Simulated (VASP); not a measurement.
# A VASP study of Sn (optB86b-vdW): structure first, properties next

Aim: relax Sn with optB86b-vdW, compute its properties on that cell and hold them against experiment. The steps: full relaxation (optB86b-vdW), second relaxation, single point with fields (optB86b-vdW), band structure (optB86b-vdW), total and projected DOS (optB86b-vdW), core-level energies (optB86b-vdW), independent-particle dielectric function (optB86b-vdW) and zone-centre phonons (optB86b-vdW). The start is a cell from a database of measured crystal structures.

Program: VASP 6.6.1. Level of theory: optB86b-vdW; plane waves and PAW (Sn_d). Results are calculated unless marked as measured.

Experimental background.

“Unusual Valence State in the Antiperovskites Sr3SnO and Sr3PbO Revealed by X-ray Photoelectron Spectroscopy” (2019, arxiv:1909.12270) quotes from earlier work for Sn, diamond structure (literature experimental value): lattice constant a (cubic lattice constant) 6.489 Å [Cited experimental value used as DFT input; measurement temperature not given].

The database entry behind the starting cell differs from later determinations by our own check (about 0.3 % short, nanocrystals), so it need not match the best structure at ambient conditions.

## Step 1: Starting point

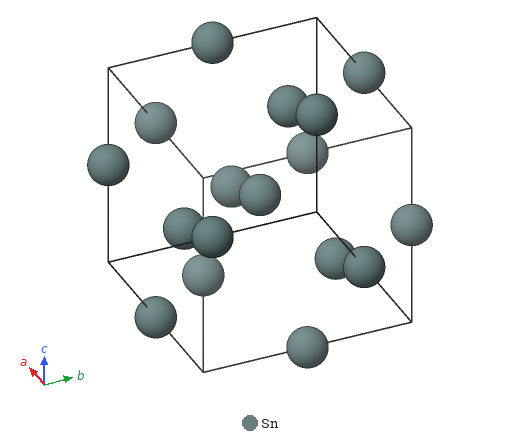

The cell as given, from a free direction (tin teal). This picture shows the conventional cell, with its axes. Some periodic images of atoms are drawn too.

## Step 2: Full relaxation (optB86b-vdW)

The start need not lie at this functional's minimum. ISIF = 3 frees volume, shape and positions, and EDIFFG sets the threshold on forces and stress at which the search stops. optB86b-vdW pairs nonlocal correlation with a less repulsive exchange of B86b form. LUSE_VDW switches on a nonlocal correlation term for dispersion.

Contents of INCAR:

```
SYSTEM = Sn
PREC = Accurate
ENCUT = 400
EDIFF = 1E-06
NELM = 100
ISMEAR = 1
SIGMA = 0.2
LREAL = .FALSE.
ALGO = Normal
GGA = MK
AGGAC = 0
LUSE_VDW = .TRUE.
PARAM1 = 0.1234
PARAM2 = 1
LASPH = .TRUE.
NBANDS = 20
LORBIT = 11
LWAVE = .FALSE.
LCHARG = .FALSE.
KPAR = 2
IBRION = 2
NSW = 60
ISIF = 3
EDIFFG = -0.01
```

Contents of POSCAR:

```
Sn
1.0
    0.0000000000      3.2333428000      3.2333428000
    3.2333428000      0.0000000000      3.2333428000
    3.2333428000      3.2333428000      0.0000000000
Sn
2
Direct
    0.0000000000      0.0000000000      0.0000000000
    0.2500000000      0.2500000000      0.2500000000
```

Contents of KPOINTS:

```
Automatic mesh
0
Gamma
5 5 5
0 0 0
```

PAW data sets: Sn_d (PBE family, release 64).

On the command line:

```sh
$ mpirun -np 2 vasp_std
```

Log:

```text
[banner, memory and clock lines left out]
running    2 mpi-ranks, on    1 nodes
 distrk:  each k-point on    1 cores,    2 groups
 distr:  one band on    1 cores,    1 groups

 POSCAR found type information on POSCAR Sn
 POSCAR found :  1 types and       2 ions
|                                                                             |
|               ----> ADVICE to this user running VASP <----                  |
|                                                                             |
|     You have switched on vdW-DFT.                                           |
|     This routine was written and supplied by Jiri Klimes. We recommend      |
|     that you carefully read and cite the following publications:            |
|       J. Klimes, D.R. Bowler, A. Michelides                                 |
|          J. Phys.: Cond Matt. 22 022201 (2010)                              |
|       J. Klimes, D.R. Bowler, A. Michelides                                 |
|          Phys. Rev. B. 83, 195131 (2011)                                    |
|     and references therein.                                                 |
|                                                                             |

|                                                                             |
|               ----> ADVICE to this user running VASP <----                  |
|                                                                             |
|     You enforced a specific xc type in the INCAR file but a different       |
|     [... a line on the potential file left out ...]
|     I HOPE YOU KNOW WHAT YOU ARE DOING!                                     |
|                                                                             |

 LDA part: xc-table for (Slater+PW92), standard interpolation
 POSCAR, INCAR and KPOINTS ok, starting setup
 FFT: planning ... GRIDC
 FFT: planning ... GRID_SOFT
 FFT: planning ... GRID
 WAVECAR not read
 entering main loop
       N       E                     dE             d eps       ncg     rms          rms(c)
DAV:   1     0.207152266397E+03    0.20715E+03   -0.12978E+04   404   0.173E+03
DAV:   2     0.197016791645E+02   -0.18745E+03   -0.18430E+03   400   0.400E+02
DAV:   3    -0.664528554975E+00   -0.20366E+02   -0.20273E+02   464   0.134E+02
DAV:   4    -0.129800837217E+01   -0.63348E+00   -0.63299E+00   448   0.263E+01
DAV:   5    -0.132294558258E+01   -0.24937E-01   -0.24937E-01   564   0.483E+00    0.318E+00
DAV:   6    -0.126574224336E+01    0.57203E-01   -0.33373E-02   504   0.223E+00    0.184E+00
DAV:   7    -0.123786136993E+01    0.27881E-01   -0.55844E-02   424   0.235E+00    0.167E-01
DAV:   8    -0.123956442199E+01   -0.17031E-02   -0.56365E-03   440   0.823E-01    0.562E-02
DAV:   9    -0.123991848943E+01   -0.35407E-03   -0.41395E-04   448   0.131E-01    0.123E-02
DAV:  10    -0.123992507212E+01   -0.65827E-05   -0.23969E-05   484   0.491E-02    0.480E-03
DAV:  11    -0.123992869509E+01   -0.36230E-05   -0.71550E-06   332   0.136E-02    0.106E-03
DAV:  12    -0.123992877876E+01   -0.83675E-07   -0.20364E-07   316   0.376E-03
   1 F= -.12399288E+01 E0= -.12392660E+01  d E =-.123993E+01
 curvature:   0.00 expect dE= 0.000E+00 dE for cont linesearch  0.000E+00
 trial: gam= 0.00000 g(F)=  0.220E-46 g(S)=  0.952E-01 ort = 0.000E+00 (trialstep = 0.100E+01)
 search vector abs. value=  0.952E-01
 bond charge predicted
       N       E                     dE             d eps       ncg     rms          rms(c)
DAV:   1    -0.326593590229E+01   -0.20260E+01   -0.46490E+01   468   0.120E+02    0.741E+00
DAV:   2    -0.168395040141E+01    0.15820E+01   -0.25796E+00   496   0.257E+01    0.342E+00
DAV:   3    -0.128738951885E+01    0.39656E+00   -0.12647E+00   528   0.168E+01    0.447E-01
DAV:   4    -0.126962978249E+01    0.17760E-01   -0.65539E-02   512   0.318E+00    0.169E-01
DAV:   5    -0.126713005531E+01    0.24997E-02   -0.31536E-03   528   0.746E-01    0.615E-02
DAV:   6    -0.126694098905E+01    0.18907E-03   -0.51221E-04   440   0.252E-01    0.185E-02
DAV:   7    -0.126693797238E+01    0.30167E-05   -0.17101E-05   500   0.346E-02    0.813E-03
DAV:   8    -0.126694213251E+01   -0.41601E-05   -0.47057E-06   320   0.116E-02    0.407E-03
DAV:   9    -0.126694147078E+01    0.66173E-06   -0.89910E-07   244   0.157E-02
   2 F= -.12669415E+01 E0= -.12674889E+01  d E =-.270127E-01
 trial-energy change:   -0.027013  1 .order   -0.029856   -0.095239    0.035527
 step:   0.7010(harm=  0.7283)  dis= 0.00000  next Energy=    -1.272329 (dE=-0.324E-01)
 bond charge predicted
       N       E                     dE             d eps       ncg     rms          rms(c)
DAV:   1    -0.145511355137E+01   -0.18817E+00   -0.37206E+00   468   0.298E+01    0.228E+00
DAV:   2    -0.130698365956E+01    0.14813E+00   -0.25748E-01   488   0.817E+00    0.101E+00
DAV:   3    -0.127409837911E+01    0.32885E-01   -0.94292E-02   536   0.469E+00    0.149E-01
DAV:   4    -0.127242804804E+01    0.16703E-02   -0.37397E-03   436   0.701E-01    0.390E-02
DAV:   5    -0.127231640052E+01    0.11165E-03   -0.19326E-04   520   0.113E-01    0.173E-02
DAV:   6    -0.127230938692E+01    0.70136E-05   -0.24910E-05   400   0.589E-02    0.819E-03
DAV:   7    -0.127230955327E+01   -0.16635E-06   -0.15716E-06   372   0.756E-03
   3 F= -.12723096E+01 E0= -.12727994E+01  d E =-.323808E-01
 curvature:  -0.36 expect dE=-0.282E-06 dE for cont linesearch -0.282E-06
 trial: gam=-0.00286 g(F)=  0.507E-46 g(S)=  0.782E-06 ort = 0.273E-03 (trialstep = 0.940E+00)
 search vector abs. value=  0.106E-09
 reached required accuracy - stopping structural energy minimisation
```

Elapsed: 94 s, on 2 MPI ranks of Intel Xeon Platinum 8488C (Sapphire Rapids), shared host; peak memory 0.67 GiB.

The logs omit lines about the potential files and the build; timing stands in the text.

From OUTCAR (step 2):

```text
ion  position               nearest neighbor table
   1  0.000  0.000  0.000-   2 2.80   2 2.80   2 2.80   2 2.80
   2  0.250  0.250  0.250-   1 2.80   1 2.80   1 2.80   1 2.80

  LATTYP: Found a face centered cubic cell.
 ALAT       =     6.4666856000

 Subroutine GETGRP returns: Found 48 space group operations
 (whereof 24 operations were pure point group operations)

The static configuration has the point symmetry T_d .
 The point group associated with its full space group is O_h .

 Found     10 irreducible k-points:

   k-points           NKPTS =     10   k-points in BZ     NKDIM =     10   number of bands    NBANDS=     20

   dimension x,y,z NGX =    30 NGY =   30 NGZ =   30
   dimension x,y,z NGXF=    60 NGYF=   60 NGZF=   60

   ENCUT  =  400.0 eV  29.40 Ry    5.42 a.u.   7.46  7.46  7.46*2*pi/ulx,y,z

   NELECT =      28.0000    total number of electrons

 k-points in reciprocal lattice and weights: Automatic mesh
   0.00000000  0.00000000  0.00000000       0.008
   0.20000000  0.00000000  0.00000000       0.064
   0.40000000  0.00000000  0.00000000       0.064
   0.20000000  0.20000000  0.00000000       0.048
   0.40000000  0.20000000  0.00000000       0.192
  -0.40000000  0.20000000  0.00000000       0.192
  -0.20000000  0.20000000  0.00000000       0.096
   0.40000000  0.40000000  0.00000000       0.048
  -0.40000000  0.40000000  0.00000000       0.096
  -0.40000000  0.40000000  0.20000000       0.192

 average (electrostatic) potential at core
       1-101.8605       2-101.8605

 E-fermi :   4.8986

 k-point     1 :       0.0000    0.0000    0.0000
  band No.  band energies     occupation
    ...
      8     -16.1672      2.00000
      9     -16.1619      2.00000
     10     -16.1619      2.00000
     11      -5.2628      2.00000
     12       4.0002      2.00000
     13       5.1548     -0.07001
     14       5.1548     -0.07001
     15       5.1548     -0.07001
     16       7.1884     -0.00000
     17       7.1884     -0.00000
    ...

 k-point     2 :       0.2000    0.0000    0.0000
  band No.  band energies     occupation
    ...
     10     -16.1340      2.00000
     11      -4.9007      2.00000
     12       1.7014      2.00000
     13       4.6169      2.06291
     14       4.6169      2.06291
     15       5.3899     -0.00281
     16       7.8709     -0.00000
     17       7.8709     -0.00000
     18       8.6794     -0.00000
     19      11.2908      0.00000
    ...

 k-point     3 :       0.4000    0.0000    0.0000
  band No.  band energies     occupation
    ...
     10     -16.1202      2.00000
     11      -3.9969      2.00000
     12      -0.6428      2.00000
     13       4.0869      2.00000
     14       4.0869      2.00000
     15       4.9751      0.40232
     16       8.2510     -0.00000
     17       8.2510     -0.00000
     18      10.7751      0.00000
     19      11.7918      0.00000
    ...

Total vdW correction in eV:      5.2004788

  Total        0.0032883      0.0032883      0.0032883     -0.0000000      0.0000000      0.0000000
  in kB        0.0735652      0.0735652      0.0735652     -0.0000000      0.0000000      0.0000000
  external PRESSURE =       0.0735652 kB  Pullay stress =       0.0000000 kB

  energy-cutoff  :      400.00
  volume of cell :       71.62
      direct lattice vectors                 reciprocal lattice vectors
    -0.000000000  3.296061761  3.296061761    -0.151696187  0.151696187  0.151696187
     3.296061761  0.000000000  3.296061761     0.151696187 -0.151696187  0.151696187
     3.296061761  3.296061761  0.000000000     0.151696187  0.151696187 -0.151696187

 POSITION                                       TOTAL-FORCE (eV/Angst)
 -----------------------------------------------------------------------------------
      0.00000      0.00000      0.00000        -0.000000     -0.000000     -0.000000
      1.64803      1.64803      1.64803         0.000000      0.000000      0.000000
 -----------------------------------------------------------------------------------
    total drift:                                0.000000      0.000000      0.000000

  FREE ENERGIE OF THE ION-ELECTRON SYSTEM (eV)
  ---------------------------------------------------
  free  energy   TOTEN  =        -1.2723095533 eV

  energy  without entropy=       -1.2737790600  energy(sigma->0) =       -1.27279939

Total vdW correction in eV:      5.2004451

 reached required accuracy - stopping structural energy minimisation

 total charge
# of ion       s       p       d       tot
------------------------------------------
    1        1.165   1.175   9.964  12.304
    2        1.165   1.175   9.964  12.304
--------------------------------------------------
tot          2.330   2.351  19.927  24.608

[... 3 further parts left out ...]
```

The k-mesh is coarse for a metal. The PAW data sets were made with PBE, which is usual practice but a small mismatch for other functionals. The run keeps the 48 symmetry operations of its start, so it cannot find a distortion of lower symmetry.

Relaxation path:

| step | energy less that of the first step (eV) | largest force (eV/Å) | pressure (GPa) | volume (Å³) |
| --- | --- | --- | --- | --- |
| 1 | 0.0000 | 0.0000 | 2.72 | 67.61 |
| 2 | -0.0270 | 0.0000 | -0.93 | 73.38 |
| 3 | -0.0324 | 0.0000 | 0.01 | 71.62 |

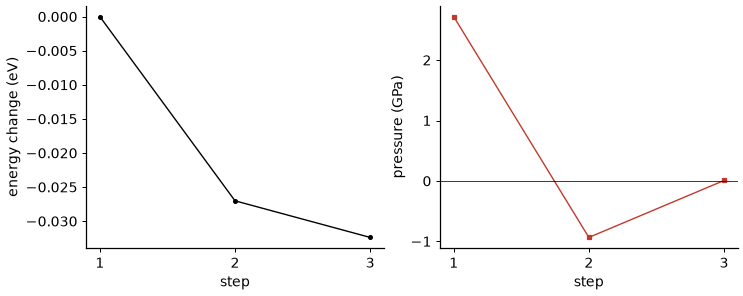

Energy and pressure along the relaxation.

| conventional cell, symmetrised | before | after | change |
| --- | --- | --- | --- |
| a (Å) | 6.467 | 6.592 | +1.9 % |
| b (Å) | 6.467 | 6.592 | +1.9 % |
| c (Å) | 6.467 | 6.592 | +1.9 % |
| volume (Å³/atom) | 33.80 | 35.81 | +5.9 % |

Final coordinates:

```xyz
2
Lattice="0.0000 3.2961 3.2961 3.2961 0.0000 3.2961 3.2961 3.2961 0.0000" Properties=species:S:1:pos:R:3 pbc="T T T"
Sn    0.0000    0.0000    0.0000
Sn    1.6480    1.6480    1.6480
```

Numbers from this step:

- electrons: 28
- bands: 20
- irreducible k-points: 10
- symmetry operations: 48
- free energy (TOTEN): -1.272 eV
- energy at zero smearing: -1.273 eV
- Fermi energy: 4.899 eV
- pressure: 0.007357 GPa
- metallic: yes
- SCF cycles over all ionic steps: 28

It ends with forces that vanish by symmetry and a pressure of 0.01 GPa. The volume lies +5.9 % from that of the database's start.

## Step 3: Second relaxation

A relaxation keeps the plane waves of the cell it began with, so it is repeated from the new cell, on a basis made for it.

INCAR is that of step 2.

Contents of POSCAR:

```
Sn
1.0
    0.0000000000      3.2960617611      3.2960617611
    3.2960617611      0.0000000000      3.2960617611
    3.2960617611      3.2960617611      0.0000000000
Sn
2
Direct
    0.0000000000      0.0000000000      0.0000000000
    0.2500000000      0.2500000000      0.2500000000
```

KPOINTS is that of step 2.

On the command line:

```sh
$ mpirun -np 2 vasp_std
```

Log:

```text
[banner, memory and clock lines left out]
running    2 mpi-ranks, on    1 nodes
 distrk:  each k-point on    1 cores,    2 groups
 distr:  one band on    1 cores,    1 groups

 POSCAR found type information on POSCAR Sn
 POSCAR found :  1 types and       2 ions
 [... a notice as in an earlier step ...]

 [... a notice as in an earlier step ...]

 LDA part: xc-table for (Slater+PW92), standard interpolation
 POSCAR, INCAR and KPOINTS ok, starting setup
 FFT: planning ... GRIDC
 FFT: planning ... GRID_SOFT
 FFT: planning ... GRID
 WAVECAR not read
 entering main loop
       N       E                     dE             d eps       ncg     rms          rms(c)
DAV:   1     0.213403221916E+03    0.21340E+03   -0.12686E+04   404   0.170E+03
DAV:   2     0.201533309123E+02   -0.19325E+03   -0.19056E+03   404   0.405E+02
DAV:   3    -0.620266850482E+00   -0.20774E+02   -0.20659E+02   468   0.135E+02
DAV:   4    -0.131319024723E+01   -0.69292E+00   -0.69262E+00   444   0.277E+01
DAV:   5    -0.134151330263E+01   -0.28323E-01   -0.28323E-01   568   0.508E+00    0.291E+00
DAV:   6    -0.129533217864E+01    0.46181E-01   -0.32255E-02   520   0.221E+00    0.169E+00
DAV:   7    -0.127229149220E+01    0.23041E-01   -0.50019E-02   412   0.227E+00    0.167E-01
DAV:   8    -0.127388842499E+01   -0.15969E-02   -0.54615E-03   436   0.834E-01    0.545E-02
DAV:   9    -0.127424992598E+01   -0.36150E-03   -0.42063E-04   448   0.135E-01    0.125E-02
DAV:  10    -0.127425957785E+01   -0.96519E-05   -0.26160E-05   476   0.503E-02    0.494E-03
DAV:  11    -0.127426362244E+01   -0.40446E-05   -0.69406E-06   328   0.140E-02    0.968E-04
DAV:  12    -0.127426363390E+01   -0.11456E-07   -0.19222E-07   304   0.381E-03
   1 F= -.12742636E+01 E0= -.12747540E+01  d E =-.127426E+01
 curvature:   0.00 expect dE= 0.000E+00 dE for cont linesearch  0.000E+00
 trial: gam= 0.00000 g(F)=  0.478E-47 g(S)=  0.399E-04 ort = 0.000E+00 (trialstep = 0.100E+01)
 search vector abs. value=  0.399E-04
 bond charge predicted
       N       E                     dE             d eps       ncg     rms          rms(c)
DAV:   1    -0.127516241059E+01   -0.89879E-03   -0.18631E-02   472   0.218E+00    0.158E-01
DAV:   2    -0.127445467683E+01    0.70773E-03   -0.12034E-03   500   0.559E-01    0.707E-02
DAV:   3    -0.127428918800E+01    0.16549E-03   -0.48358E-04   540   0.336E-01    0.999E-03
DAV:   4    -0.127427751587E+01    0.11672E-04   -0.20488E-05   460   0.541E-02    0.291E-03
DAV:   5    -0.127427596121E+01    0.15547E-05   -0.75274E-07   240   0.102E-02    0.119E-03
DAV:   6    -0.127427552141E+01    0.43980E-06   -0.38340E-07   212   0.842E-03
   2 F= -.12742755E+01 E0= -.12747943E+01  d E =-.118875E-04
 trial-energy change:   -0.000012  1 .order   -0.000016   -0.000040    0.000008
 step:   0.7330(harm=  0.8320)  dis= 0.00000  next Energy=    -1.274277 (dE=-0.130E-04)
 reached required accuracy - stopping structural energy minimisation
```

Wall time 56 s (2 MPI ranks); peak memory 0.67 GiB; 1.7 min of CPU time.

Parts of OUTCAR (step 3):

```text
  LATTYP: Found a face centered cubic cell.
 ALAT       =     6.5921235222

 Found     10 irreducible k-points:

   ENCUT  =  400.0 eV  29.40 Ry    5.42 a.u.   7.60  7.60  7.60*2*pi/ulx,y,z

   NELECT =      28.0000    total number of electrons

 E-fermi :   4.8778

 k-point     1 :       0.0000    0.0000    0.0000
  band No.  band energies     occupation
    ...
      8     -16.1836      2.00000
      9     -16.1784      2.00000
     10     -16.1784      2.00000
     11      -5.2691      2.00000
     12       3.9719      2.00000
     13       5.1379     -0.06933
     14       5.1379     -0.06933
     15       5.1379     -0.06933
     16       7.1710     -0.00000
     17       7.1710     -0.00000
    ...

 k-point     2 :       0.2000    0.0000    0.0000
  band No.  band energies     occupation
    ...
     10     -16.1507      2.00000
     11      -4.9076      2.00000
     12       1.6834      2.00000
     13       4.6012      2.06476
     14       4.6012      2.06476
     15       5.3693     -0.00280
     16       7.8523     -0.00000
     17       7.8523     -0.00000
     18       8.6567     -0.00000
     19      11.2709      0.00000
    ...

Total vdW correction in eV:      5.2026305

  Total       -0.0047438     -0.0047438     -0.0047438     -0.0000000      0.0000000      0.0000000
  in kB       -0.1059452     -0.1059452     -0.1059452     -0.0000000      0.0000000      0.0000000
  external PRESSURE =      -0.1059452 kB  Pullay stress =       0.0000000 kB

  energy-cutoff  :      400.00
  volume of cell :       71.74
      direct lattice vectors                 reciprocal lattice vectors
     0.000000000  3.297929345  3.297929345    -0.151610283  0.151610283  0.151610283
     3.297929345  0.000000000  3.297929345     0.151610283 -0.151610283  0.151610283
     3.297929345  3.297929345 -0.000000000     0.151610283  0.151610283 -0.151610283

 POSITION                                       TOTAL-FORCE (eV/Angst)
 -----------------------------------------------------------------------------------
      3.29793      3.29793      6.59586         0.000000      0.000000      0.000000
      1.64896      1.64896      1.64896        -0.000000     -0.000000     -0.000000
 -----------------------------------------------------------------------------------
    total drift:                                0.000000     -0.000000      0.000000

  FREE ENERGIE OF THE ION-ELECTRON SYSTEM (eV)
  ---------------------------------------------------
  free  energy   TOTEN  =        -1.2742755214 eV

  energy  without entropy=       -1.2758319450  energy(sigma->0) =       -1.27479433

Total vdW correction in eV:      5.2026223

 total charge
# of ion       s       p       d       tot
------------------------------------------
    1        1.165   1.174   9.963  12.303
    2        1.165   1.174   9.963  12.303
--------------------------------------------------
tot          2.331   2.348  19.927  24.605

[... 6 parts as in an earlier step ...]

[... 6 further parts left out ...]
```

Little changed from the start: no atom moved by 0.005 Å and no cell edge by 0.1 %.

Numbers from this step:

```
free energy (TOTEN)             : -1.274 eV
energy at zero smearing         : -1.275 eV
Fermi energy                    : 4.878 eV
pressure                        : -0.01059 GPa
SCF cycles over all ionic steps : 18
```

It ends with forces that vanish by symmetry and a pressure of -0.01 GPa.

(Part 1 of 4 ends here.)

[Lines on the potential files, build, host, timing and source positions are cut from VASP's logs without a mark.]

[Logs are printed without paths, hosts, clocks, repeated set-up lines and the standing remarks that a program may print on its own settings, such as how far it seeks lower states.]

[Hosts, paths, dates, database ids (printed as entryN), source tags and the programs' standing remarks are cut or masked in the printed files.]

[A measured line is paired with the nearest computed mode of its activity, which favours agreement.]

[In band tables of VASP the shares of atoms and orbitals are scaled to a sum of 1 inside the atoms' spheres.]
